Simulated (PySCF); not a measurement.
**GeH3 (SMILES [GeH3]): UB2PLYP/STO-6G**

Aim: the vertical doublet–quartet gap of GeH3 at UB2PLYP/STO-6G, from 2 runs. 

Program for the calculation: PySCF 2.14.0.

12 further runs of the same task are left out: 2 that didn't finish, 10 set aside as unsound or not needed.

**1. The structure to begin with**

The species is GeH3 (4 atoms), meant as a doublet with charge 0. As SMILES, `[GeH3]`. Geometry: relaxed at PBE0-D4/def2-TZVP.

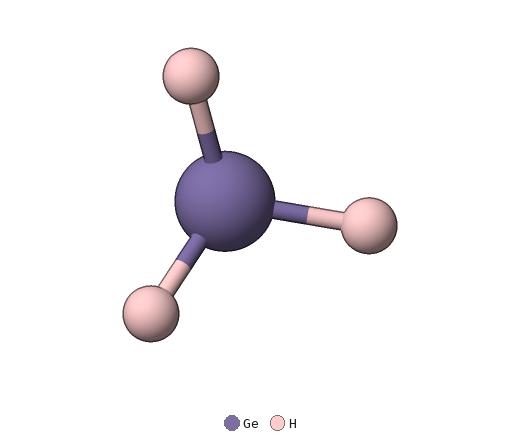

Viewed from a chosen angle; germanium purple, hydrogen pink.

**2. The energy at UB2PLYP/STO-6G**

Input file start.xyz:

```xyz
4
GeH3
Ge     0.214600    -0.125900    -0.249400
H      1.055000     0.109600     1.018300
H     -0.882800    -1.175900    -0.000100
H     -0.386800     1.192200    -0.768800
```

Input file calc.py:

```python
from pyscf import gto, dft, mp

mol = gto.M(
    atom='start.xyz',
    spin=1,
    max_memory=1860,
    basis='sto-6g',
    verbose=3,
)

mf = dft.UKS(mol, xc='0.53*HF + 0.47*B88, 0.73*LYP')
mf.grids.level = 5
mf.conv_tol = 1e-10
mf.kernel()
if not mf.converged:
    mf = mf.newton().run(mf.mo_coeff, mf.mo_occ)

pt = mp.MP2(mf, frozen=9).run()
e_final = mf.e_tot + 0.27 * pt.e_corr
print('PT2 part  %.8f' % (0.27 * pt.e_corr))
print('Final energy', e_final)
```

Started as:

```console
$ OMP_NUM_THREADS=1 python calc.py
```

The log of the run:

```text
WARN: HOMO -0.3435239500698 >= LUMO -0.343523950069798

converged SCF energy = -2066.99586966527  <S^2> = 0.751304  2S+1 = 2.0013036
E(UMP2) = -2067.04204020127  E_corr = -0.0461705359927321
E(SCS-UMP2) = -2067.04987780177  E_corr = -0.0540081364949965
PT2 part  -0.01246604
Final energy -2067.0083357099916
```

Run time: 3.6 s. Hardware: 1 thread of Arm Neoverse V2, shared host; peak memory 0.2 GiB.

**3. The quartet, same level**

Input file input.py:

```python
from pyscf import gto, dft, mp

system = gto.Mole()
system.atom = '''
Ge     0.405535    -0.237917    -0.471298
H      1.993661     0.207114     1.924308
H     -1.668250    -2.222129    -0.000189
H     -0.730946     2.252931    -1.452821
'''
system.charge = 0
system.verbose = 4
system.spin = 3
system.max_memory = 1860
system.unit = 'bohr'
system.basis = 'sto-6g'
system.build()

mf = dft.UKS(system)
mf.xc = '0.53*HF + 0.47*B88, 0.73*LYP'
mf.grids.level = 5
mf.conv_tol = 1e-10
mf.kernel()
if not mf.converged:
    mf = mf.newton().run(mf.mo_coeff, mf.mo_occ)

pt = mp.MP2(mf, frozen=9).run()
etot = mf.e_tot + 0.27 * pt.e_corr
print('PT2 part  %.8f' % (0.27 * pt.e_corr))
print('Final energy', etot)
```

Started as:

```console
$ OMP_NUM_THREADS=1 python input.py
```

The log of the run:

```text
PySCF version 2.14.0

[INPUT] num. atoms = 4
[INPUT] num. electrons = 35
[INPUT] charge = 0
[INPUT] spin (= nelec alpha-beta = 2S) = 3
[INPUT] symmetry False subgroup None
[INPUT] Mole.unit = bohr
[INPUT] Symbol           X                Y                Z      unit          X                Y                Z       unit  Magmom
[INPUT]  1 Ge     0.214599880230  -0.125900254490  -0.249400161152 AA    0.405535000000  -0.237917000000  -0.471298000000 Bohr   0.0
[INPUT]  2 H      1.054999967500   0.109600008862   1.018299940391 AA    1.993661000000   0.207114000000   1.924308000000 Bohr   0.0
[INPUT]  3 H     -0.882799882117  -1.175900026524  -0.000100014493 AA   -1.668250000000  -2.222129000000  -0.000189000000 Bohr   0.0
[INPUT]  4 H     -0.386799965613   1.192199742975  -0.768799764746 AA   -0.730946000000   2.252931000000  -1.452821000000 Bohr   0.0

nuclear repulsion = 33.6320952540818
number of shells = 11
number of NR pGTOs = 126
number of NR cGTOs = 21
basis = sto-6g
ecp = {}

******** <class 'pyscf.dft.uks.UKS'> ********
method = UKS
initial guess = minao
damping factor = 0
level_shift factor = 0
DIIS = <class 'pyscf.scf.diis.CDIIS'>
diis_start_cycle = 1
diis_space = 8
diis_damp = 0
SCF conv_tol = 1e-10
SCF conv_tol_grad = None
SCF max_cycles = 50
direct_scf = True
direct_scf_tol = 1e-13
number electrons alpha = 19  beta = 16
XC library pyscf.dft.libxc version 7.0.0
    S. Lehtola, C. Steigemann, M. J.T. Oliveira, and M. A.L. Marques.,  SoftwareX 7, 1–5 (2018)
XC functionals = 0.53*HF + 0.47*B88, 0.73*LYP
    A. D. Becke.,  Phys. Rev. A 38, 3098 (1988)
    C. Lee, W. Yang, and R. G. Parr.,  Phys. Rev. B 37, 785 (1988)
    B. Miehlich, A. Savin, H. Stoll, and H. Preuss.,  Chem. Phys. Lett. 157, 200 (1989)
radial grids:
    Treutler-Ahlrichs [JCP 102, 346 (1995); DOI:10.1063/1.469408] (M4) radial grids

[... 11 lines left out ...]
[... the frontier-level lines of each cycle are left out ...]
[... 1 line left out ...]
[... 5 lines left out ...]
[... 5 lines left out ...]
[... 5 lines left out ...]
[... 5 lines left out ...]
[... 5 lines left out ...]
[... 5 lines left out ...]
[... 5 lines left out ...]
[... 5 lines left out ...]
[... 5 lines left out ...]
[... 5 lines left out ...]
[... 5 lines left out ...]
[... 5 lines left out ...]
[... 5 lines left out ...]
[... 5 lines left out ...]

cycle= 15 E= -2066.57048946733  delta_E= -2.67e-08  |g|= 3.41e-05  |ddm|= 0.00101


cycle= 16 E= -2066.57048947599  delta_E= -8.67e-09  |g|= 1.97e-05  |ddm|= 0.000587


cycle= 17 E= -2066.57048947941  delta_E= -3.42e-09  |g|= 9.23e-06  |ddm|= 0.000454


cycle= 18 E= -2066.57048948019  delta_E= -7.79e-10  |g|= 5.25e-06  |ddm|= 0.00012


cycle= 19 E= -2066.57048948037  delta_E= -1.78e-10  |g|= 3.72e-06  |ddm|= 3.62e-05


cycle= 20 E= -2066.57048948054  delta_E= -1.67e-10  |g|= 1.64e-06  |ddm|= 6.49e-05


cycle= 21 E= -2066.57048948056  delta_E= -2.55e-11  |g|= 5.42e-07  |ddm|= 3.22e-05


Extra cycle  E= -2066.57048948056  delta_E= 4.09e-12  |g|= 2.94e-07  |ddm|= 2.52e-06
converged SCF energy = -2066.57048948056  <S^2> = 3.7512404  2S+1 = 4.0006201

******** <class 'pyscf.mp.ump2.UMP2'> ********
nocc = (np.int64(10), np.int64(7)), nmo = (12, 12)
frozen orbitals 9
E(UMP2) = -2066.61166307802  E_corr = -0.0411735974587184
E(SCS-UMP2) = -2066.61698581581  E_corr = -0.0464963352514739
E_corr(same-spin) = -0.00335997888344792
E_corr(oppo-spin) = -0.0378136185752705
PT2 part  -0.01111687
Final energy -2066.581606351871
```

It took 6 s on 1 thread of Arm Neoverse V2, shared host; peak memory 0.21 GiB.

**4. Outcome**

Level: UB2PLYP/STO-6G, 9 core orbitals frozen.

| quantity | value |
| --- | --- |
| doublet: total energy | -2067.00834 Eh |
| doublet: dipole moment (SCF part) | 0.33 D |
| doublet: HOMO energy (SCF part's orbitals) (highest over α and β) | -4.82 eV |
| doublet: LUMO energy (SCF part's orbitals) (lowest over α and β) | 2.24 eV |
| doublet: ⟨S²⟩ | 0.751 |
| quartet: total energy | -2066.58161 Eh |
| quartet: dipole moment (SCF part) | 0.89 D |
| quartet: ⟨S²⟩ | 3.751 |
| vertical energy of the quartet above the doublet | 11.612 eV |

What this shows: At this shape the quartet lies 11.61 eV (1120 kJ/mol) above the doublet. In a minimal basis such a difference can be off by several eV, whatever the method. Mulliken charges (quartet) run from -0.12 on H3 to +0.27 on Ge1; they depend strongly on the basis.
